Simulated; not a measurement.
# Run report: WCS$_{2}$, single-point calculation

WCS$_{2}$ (slab, 4 atoms in the cell), computed with DFT PBE+D3(BJ), scalar-relativistic, plane waves, PAW, PAW set soft_1, spin-polarised.

The structure derives from an entry of the Crystallography Open Database. Figures and captions count atoms from 1; the log counts them from 0 in places.

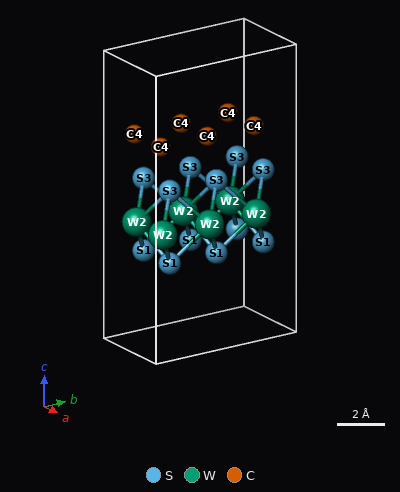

Figure 1. The input geometry (ball-and-stick view of the 2 × 3 repeat of the cell, with the vacuum cut short, seen slightly off an axis; atoms are numbered from 1 in the order of the input).

The input:
```yaml
crystal:
  lattice:
    - [3.1595456749, 0.0, 0.0]
    - [-1.5797728375, 2.7362468188, 0.0]
    - [0.0, 0.0, 20.1521287294]
  atoms:
    - { symbol: S, position: [0.3333333333, 0.6666666667, 0.1984901969] }
    - { symbol: W, position: [0.6666666667, 0.3333333333, 0.2766985246] }
    - { symbol: S, position: [0.3333333333, 0.6666666667, 0.35490686] }
    - { symbol: C, position: [0.7777777778, 0.2222222222, 0.4725123017], spin: 2.0 }
basis:
  ecutwfc: 420
kpoints:
  mp_grid: { grid: [9, 9, 1] }
hamiltonian:
  xc: pbe
  pseudopotentials: { kind: paw, paw: { folder: soft_1 } }
  dispersion: d3bj
scf:
  occupations: { method: gaussian, width: 0.05 }
output:
  forces: true
  eigenvalues: true
  populations: true
magnetization:
  spin_polarized: true
efield:
  axis: 3
  dipole_correction: true
  ramp_width: 0.04
```

Hardware: 1 thread of AMD EPYC (Zen 3), 64 GiB of memory available, shared host.

Launched with:
```bash
dft run input.yaml --threads 1 --pin off --max-ram 3072MiB --backend cpu --events-out ev --progress --plain --runs-dir out
```

Output:
```
Engine: dft, x86_64-unknown-linux-gnu
Pseudopotentials: kind: paw
Pseudopotential: S, paw, valence charge 6, recommended cutoff 420 eV (normal), [file]
Pseudopotential: W, paw, valence charge 14, recommended cutoff 420 eV (normal), [file]
Pseudopotential: C, paw, valence charge 4, recommended cutoff 420 eV (normal), [file]
Functional definition: PBE
  parameter kappa = 0.804
  parameter beta = 0.06672455060314922
  exchange = pbe_x(kappa = kappa, mu = beta*pi^2/3)
  correlation = pbe_c(beta = beta)
Crystal: 4 atoms, lattice volume = 174.221 Å³
Basis set: ecut = 420 eV, 3367 PW (Γ), exchange–correlation on 48×48×270 points (8 copies of the dense FFT grid, shifted against one another)
Bands: 20, of which v1, the nominal top of the filled ones, is band 15 counted from 1 (14 counted from 0)
Symmetry: 2 space group operations
k-points: 25 of 81 (time reversal used)
Non-local potential: S, projectors of the file, l = 0: 2, l = 1: 2, l = 2: 1
Non-local potential: W, projectors of the file, l = 0: 3, l = 1: 2, l = 2: 2, l = 3: 1
Non-local potential: C, projectors of the file, l = 0: 2, l = 1: 2, l = 2: 1
PAW form: soft (Blöchl's): semilocal exchange-correlation on the pseudo side does not see the compensation charge
PAW one-centre angular grid: S, 110 points (default); XC on 64 Gauss nodes
PAW one-centre angular grid: W, 590 points (default); XC on 64 Gauss nodes
PAW one-centre angular grid: C, 110 points (default); XC on 64 Gauss nodes
Starting moments: Σ|m| = 2 μB on 1 of 4 sites
Initial wavefunctions: pseudopotential atomic-orbital guess
Functional: x = pbe(κ = 0.804, μ = 0.2195149727645171), c = pbe(β = 0.06672455060314922)
SCF iter   1: F=—  HF=-12437.752645 eV  |F-HF|=—  |Δ(HF+E_count)|=         —  Δρ=1.55e-2 (↑1.55e-2 ↓1.30e-2)  dr2=1.36e0  dr2_m=3.40e-2  M=1.997 μB ∫|m|=1.997 μB  β_m=1.00  ethr=3.10e-3  p=-0.000 e·Å  D=-2.45e-7 V/Å  ΔV_dip=0.00 eV  dr2_dipole=7.26e-4  V_vac-E_F(+/−)=5.91/5.91 eV  ⟨swp⟩=11.8  Hψ=7626  notcnv=0
Mixer restart at iter 1: flushing history
efield: sawtooth ramp at fractional position 0.8155 (placed from the atoms, in the widest stretch of the axis that holds none; the zero of the levels goes with the place), width 0.0400; the density the first Hamiltonian is built on has a dipole p = -0.000 e·Å; the dipole correction subtracts the counter field D = -2.45e-7 V/Å, which shifts the + side's vacuum level by +0.00 eV against the − side's; the planar-averaged density in the ramp window peaks in size at 2.5e-7 e/Å³
preconditioner: auto → LDOS  [metal: Δε(μ)=0.009 eV  Ē_g=8.164 eV  σ=0.050 eV  W_gap=0.10  n_scr=12 (ndim 8)  ℏωp=13.2 eV  f_vac=0.558  D(μ)=1.95/eV (n_scr^D=8)]
spin=Collinear: LDOS preconditioning applied to the charge; magnetization (m = ρ↑ − ρ↓) channel mixes plain (no charge-response kernel on spin).
SCF iter   2: F=—  HF=-12437.487494 eV  |F-HF|=—  |Δ(HF+E_count)|=   2.65e-1  Δρ=9.09e-3 (↑9.09e-3 ↓7.52e-3)  dr2=3.60e-1  dr2_m=7.36e-3  M=1.901 μB ∫|m|=1.904 μB  β_m=0.43  ethr=3.10e-3  p=-0.025 e·Å  D=-2.63e-2 V/Å  ΔV_dip=0.53 eV  dr2_dipole=6.92e-4  V_vac-E_F(+/−)=5.99/5.46 eV  ⟨swp⟩=2.5  Hψ=2006  notcnv=0  defer=41
density mixer auto → msr1: a metal under ldos (density of states about μ 0.83 of a free-electron gas's, 12 screened modes)
SCF iter   3: F=—  HF=-12437.412143 eV  |F-HF|=—  |Δ(HF+E_count)|=   7.54e-2  Δρ=3.51e-3 (↑2.95e-3 ↓3.51e-3)  dr2=9.39e-2  dr2_m=2.14e-3  M=1.852 μB ∫|m|=1.858 μB  β_m=0.47  ethr=1.20e-3  p=-0.060 e·Å  D=-6.19e-2 V/Å  ΔV_dip=1.25 eV  dr2_dipole=1.45e-2  V_vac-E_F(+/−)=6.06/4.82 eV  ⟨swp⟩=2.2  Hψ=1655  notcnv=0  defer=41
SCF iter   4: F=—  HF=-12437.412441 eV  |F-HF|=—  |Δ(HF+E_count)|=   2.98e-4  Δρ=2.58e-3 (↑1.85e-3 ↓2.58e-3)  dr2=1.03e-1  dr2_m=2.01e-3  M=1.870 μB ∫|m|=1.875 μB  β_m=0.40  ethr=3.13e-4  p=-0.031 e·Å  D=-3.18e-2 V/Å  ΔV_dip=0.64 eV  dr2_dipole=1.59e-2  V_vac-E_F(+/−)=6.07/5.43 eV  ⟨swp⟩=3.5  Hψ=1891  notcnv=0  defer=38
SCF iter   5: F=—  HF=-12437.404501 eV  |F-HF|=—  |Δ(HF+E_count)|=   7.94e-3  Δρ=1.41e-3 (↑1.08e-3 ↓1.41e-3)  dr2=4.91e-3  dr2_m=1.88e-3  M=1.895 μB ∫|m|=1.900 μB  β_m=0.56  ethr=3.13e-4  p=-0.045 e·Å  D=-4.66e-2 V/Å  ΔV_dip=0.94 eV  dr2_dipole=3.12e-4  V_vac-E_F(+/−)=6.08/5.14 eV  ⟨swp⟩=2.2  Hψ=1491  notcnv=0  defer=34
SCF iter   6: F=—  HF=-12437.408126 eV  |F-HF|=—  |Δ(HF+E_count)|=   3.62e-3  Δρ=6.95e-4 (↑6.95e-4 ↓5.40e-4)  dr2=4.05e-4  dr2_m=5.56e-4  M=1.901 μB ∫|m|=1.906 μB  β_m=0.69  ethr=1.64e-5  p=-0.049 e·Å  D=-5.11e-2 V/Å  ΔV_dip=1.03 eV  dr2_dipole=1.06e-5  V_vac-E_F(+/−)=6.09/5.07 eV  ⟨swp⟩=2.4  Hψ=1710  notcnv=0  defer=34
SCF iter   7: F=—  HF=-12437.409163 eV  |F-HF|=—  |Δ(HF+E_count)|=   1.04e-3  Δρ=2.08e-4 (↑2.08e-4 ↓1.21e-4)  dr2=1.74e-4  dr2_m=1.84e-5  M=1.901 μB ∫|m|=1.906 μB  β_m=0.60  ethr=1.35e-6  p=-0.049 e·Å  D=-5.05e-2 V/Å  ΔV_dip=1.02 eV  dr2_dipole=1.08e-6  V_vac-E_F(+/−)=6.10/5.09 eV  ⟨swp⟩=3.0  Hψ=1933  notcnv=0  defer=34
SCF iter   8: F=—  HF=-12437.409142 eV  |F-HF|=—  |Δ(HF+E_count)|=   2.08e-5  Δρ=9.85e-5 (↑9.85e-5 ↓6.05e-5)  dr2=9.18e-6  dr2_m=6.18e-6  M=1.901 μB ∫|m|=1.906 μB  β_m=0.80  ethr=5.78e-7  p=-0.049 e·Å  D=-5.10e-2 V/Å  ΔV_dip=1.03 eV  dr2_dipole=6.67e-8  V_vac-E_F(+/−)=6.10/5.08 eV  ⟨swp⟩=2.1  Hψ=1479  notcnv=0  defer=34
SCF iter   9: F=—  HF=-12437.409147 eV  |F-HF|=—  |Δ(HF+E_count)|=   5.00e-6  Δρ=2.08e-5 (↑2.08e-5 ↓1.45e-5)  dr2=3.68e-6  dr2_m=1.67e-7  M=1.901 μB ∫|m|=1.906 μB  β_m=0.72  ethr=3.06e-8  p=-0.049 e·Å  D=-5.10e-2 V/Å  ΔV_dip=1.03 eV  dr2_dipole=7.69e-8  V_vac-E_F(+/−)=6.10/5.08 eV  ⟨swp⟩=2.5  Hψ=1692  notcnv=0  defer=34
SCF iter  10: F=—  HF=-12437.409147 eV  |F-HF|=—  |Δ(HF+E_count)|=   4.51e-7  Δρ=4.28e-6 (↑4.28e-6 ↓1.87e-6)  dr2=4.31e-8  dr2_m=1.03e-8  M=1.901 μB ∫|m|=1.906 μB  β_m=0.71  ethr=1.23e-8  p=-0.049 e·Å  D=-5.10e-2 V/Å  ΔV_dip=1.03 eV  dr2_dipole=2.60e-9  V_vac-E_F(+/−)=6.11/5.08 eV  ⟨swp⟩=2.3  Hψ=1624  notcnv=0  defer=34
SCF iter  11: F=-12437.409147 eV  HF=-12437.409147 eV  |F-HF|=4.02e-9  |Δ(HF+E_count)|=   3.55e-8  Δρ=1.13e-6 (↑9.63e-7 ↓1.13e-6)  dr2=6.95e-9  dr2_m=9.57e-10  M=1.901 μB ∫|m|=1.906 μB  ethr=1.44e-10  p=-0.049 e·Å  D=-5.10e-2 V/Å  ΔV_dip=1.03 eV  dr2_dipole=8.60e-10  V_vac-E_F(+/−)=6.11/5.08 eV  ⟨swp⟩=8.1  Hψ=5315  notcnv=0
SCF 1 converged in 11 iterations: F = -12437.409147 eV  dr2 = 6.95e-9
  greatest PAW one-centre occupation: 0.999 electrons in one spin orbital (limit 2), on the W atom at site 1 (counted from 0), in its partial waves of l = 0
```

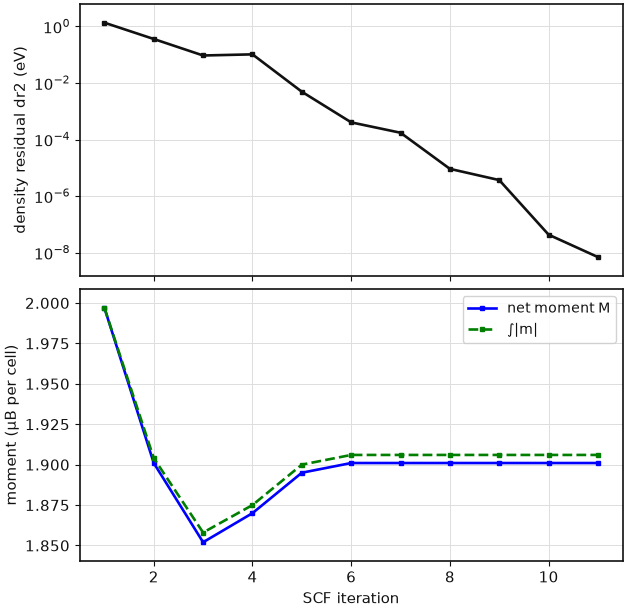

Figure 2. Convergence of the self-consistent field: density residual dr2 and magnetic moment against the SCF iteration. The residual falls almost steadily, with no more than small rises. The net moment goes from 2.0 to 1.9 μB per cell.

```
SCF converged after 11 iterations
Magnetization: 1.9012 μB (15.9506 up, 14.0494 down)
Absolute magnetization: 1.9060 μB (∫|ρ↑−ρ↓|, with the PAW one-centre terms)
Spin contamination: 0.0158 ħ² per cell (⟨S²⟩ above its minimum at these occupations)
Per-site moments (μB) at R_I (Å): [(0.006711608416488161, 0.9944206319500872), (0.05423457860979268, 0.9944206319500872), (0.028642721873890165, 0.9944206737969951), (1.4687177387376844, 1.181581383406174)]
Free energy (F): -12437.409147 eV
Harris-Foulkes:  -12437.409147 eV  (|F-HF|=4.02e-9)
Internal energy: -12437.408755 eV  (E = F + TS)
E sigma→0 (E₀):  -12437.408951 eV
Entropy (-TS):   -0.000392 eV (-0.098 meV/atom)
Fermi energy:    0.334747 eV
Dipole field:    D = -0.051079 V/Å  (p = -0.049179 e·Å, saw-weighted, corrected)
Work function:   Φ+ = 6.1055 eV   Φ− = 5.0762 eV
Levels:          The Fermi level and band energies are counted from a zero that moves with the ramp; work functions are not
--- Per-component energies (eV) ---
  E_band       = -499.207229
  E_kinetic    = 703.965984
  E_local      = -17193.101551  (includes V_loc(G=0)·N_el)
  E_nonlocal   = 71.355617
  E_hartree    = 8277.482925
  E_xc         = -487.550311
  E_vxc        = -448.014105  (∫ρ·V_xc dr)
  E_paw        = -9893.228365  (= ΣΔE_a)
  E_vpaw       = -187.377837  (= ΣTr[D̂ρ^β])
  E_aug_tail   = 0.000163  (compensation charges beyond the density's cutoff)
  E_efield     = 0.001256  (sawtooth field / dipole correction)
  E_vefield    = -1.007100  (∫n·V_field dr)
  E_ewald      = 6084.832180
  E_disp       = -1.166653  (pairwise vdW)
  E_smearing   = -0.000392  (= −TS)
  E_closure    = 0.000000  (closes the sum)
  Σ components = -12437.409147   (vs F -12437.409147, Δ=0.00e0)
--- Forces (eV/Å), atoms counted from 1 ---
  atom   1  S     -0.02047676     0.01182226    -0.04280667
  atom   2  W      0.01245779    -0.00719251     0.00908087
  atom   3  S     -0.01616633     0.00933363     0.12456244
  atom   4  C      0.02418336    -0.01396227    -0.09080077
  max |Σ_I F_I| component: 3.59e-5 eV/Å
--- Band table (eV; the first three rows and the last of 50) ---
  k-point 0 ↑: bands = ["-74.2522", "-38.5292", "-38.3495", "-38.3473", "-15.2070", "-13.6050", "-9.8749", "-6.6601", "-3.1555", "-3.1505", "-2.7852", "-1.9158", "-1.9060", "-0.9096", "0.6367", "1.3781", "1.5084", "2.5978", "2.6349", "2.7349"]
  k-point 1 ↑: bands = ["-74.2500", "-38.5213", "-38.3921", "-38.3578", "-15.0003", "-13.5223", "-9.7494", "-6.4263", "-3.6700", "-3.2039", "-2.9517", "-2.2210", "-1.8710", "-0.8683", "0.1733", "1.1910", "1.4161", "2.4113", "2.5504", "2.6568"]
  k-point 2 ↑: bands = ["-74.2445", "-38.5029", "-38.4987", "-38.3831", "-14.4358", "-13.2980", "-9.4079", "-5.8969", "-4.6601", "-4.0263", "-2.8513", "-2.4398", "-2.1163", "-1.1466", "-0.4293", "0.4110", "1.2047", "2.2319", "2.3164", "2.9948"]
  k-point 24 ↓: bands = ["-74.2011", "-38.6521", "-38.4191", "-38.3877", "-13.0805", "-12.7795", "-6.7815", "-6.4158", "-5.3649", "-4.5565", "-3.6659", "-2.5009", "-1.5836", "-1.3718", "0.1692", "2.5482", "2.6075", "2.8960", "3.0468", "4.2152"]
--- Löwdin populations: 4 sites ---
  site symbol       q [e]    m [muB]
     0      S      6.0913     0.0112
     1      W     13.5865     0.0795
     2      S      5.9911     0.0169
     3      C      4.0824     1.7801
  spilling = 0.008293 (of n_electrons = 30.000000)
```

File populations.tsv:
```
# site	symbol	l	j	q_up	q_dn
# orbitals = lowdin
# n_electrons = 30.000000
# spilling = 0.008293
0	S	0_3S	-	0.885018	0.884630
0	S	1_3P	-	2.166209	2.155426
1	W	0_5S	-	0.973753	0.973655
1	W	0_6S	-	0.334029	0.330461
1	W	1_5P	-	2.997786	2.997620
1	W	2_5D	-	2.527438	2.451770
2	S	0_3S	-	0.893081	0.868357
2	S	1_3P	-	2.110895	2.118724
3	C	0_2S	-	0.991928	0.969706
3	C	1_2P	-	1.939304	0.181433
```

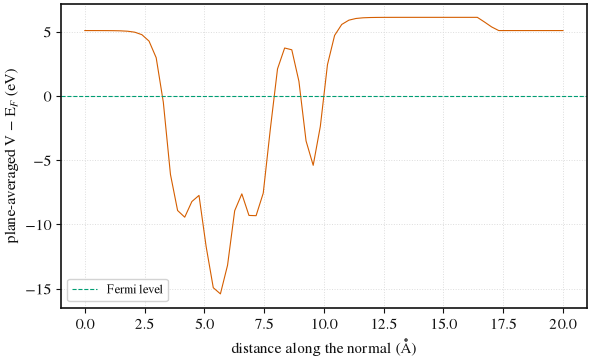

Figure 3. Plane average of the electrostatic potential energy of an electron across the cell, from the Fermi level. The vacuum level lies 6.11 eV above the Fermi level on the upper side and 5.08 eV on the lower.

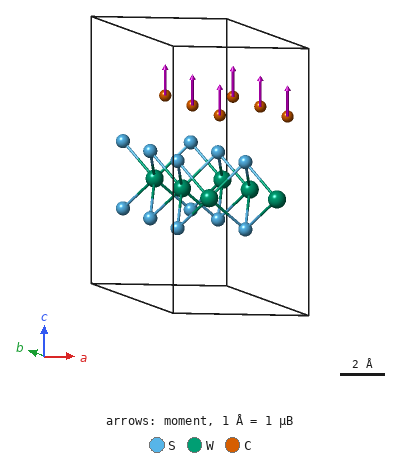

Figure 4. Magnetic moments of the sites as pink arrows (ball-and-stick view of the 2 × 3 repeat of the cell, with the vacuum cut short, seen slightly off an axis); small moments hardly show. The run is collinear, so the axis drawn is arbitrary. Site moments: C4 (1.47 μB); W2 (0.05 μB). They are counted near the atoms and needn't add up to the moment of the cell. Atoms are counted from 1 in the order of the input.

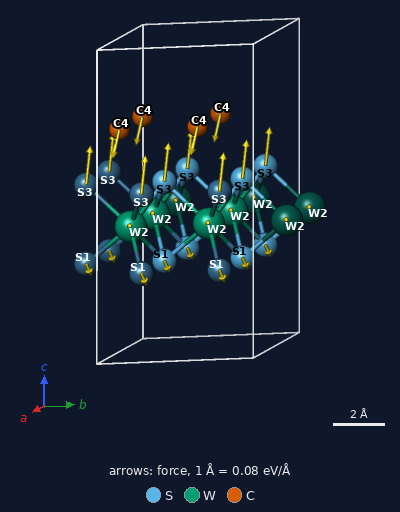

Figure 5. Forces on the atoms as yellow arrows (ball-and-stick view of the 2 × 2 repeat of the cell, with the vacuum cut short, seen slightly off an axis; neighbours outside the cell are drawn fainter; atoms are numbered from 1 in the order of the input). The largest act on S3 (0.13 eV/Å); C4 (0.09 eV/Å); S1 (0.05 eV/Å). The geometry is not a stationary point of this energy.

Key numbers:

| quantity | value |
| --- | --- |
| outcome | converged |
| electrons treated | 30 |
| free energy | −12437.4091 eV |
| work function, top face | 6.11 eV |
| work function, bottom face | 5.08 eV |
| Fermi energy | 0.335 eV |
| gap on the k-point mesh | none (metallic) |
| net moment of the cell | 1.90 μB |
| integrated absolute moment | 1.91 μB |
| work function (upper face) | 6.11 eV |
| largest force (length of the vector) | 0.126 eV/Å |
| wall time | 22 s |
| peak memory | 0.52 GiB |

Notes:

Spin–orbit coupling is left out, which matters for W.
